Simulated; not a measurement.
# Zr on the In site in In₂O₃: how the atoms around it move

Zr on the In site in In₂O₃, a crystal with space group R3̄c: charge state −1, in a supercell of 80 atoms. The atoms were relaxed with r²SCAN.

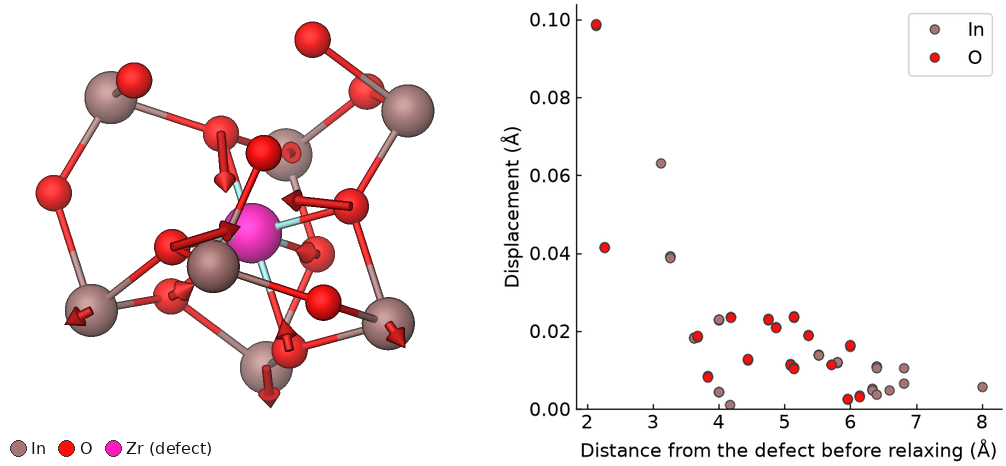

Left: the surroundings of the defect before relaxing, with arrows 15 times as long as the displacements. Right: how far each other atom moves.

The nearest neighbours of the Zr atom are six O. Their distance from it shrinks from 2.19 to 2.12 Å on average. The largest displacement of another atom is 0.10 Å; beyond 5.5 Å, half the shortest distance between a defect and its periodic image, no atom moves by more than 0.02 Å.

Cost of the run (relaxation of atoms, r2SCAN, ZrIn31O48, 80 atoms, charge -1, k-mesh 1×1×1, cutoff 500 eV): 3.7 min of wall time on 4 threads of Arm Neoverse V2, shared host.
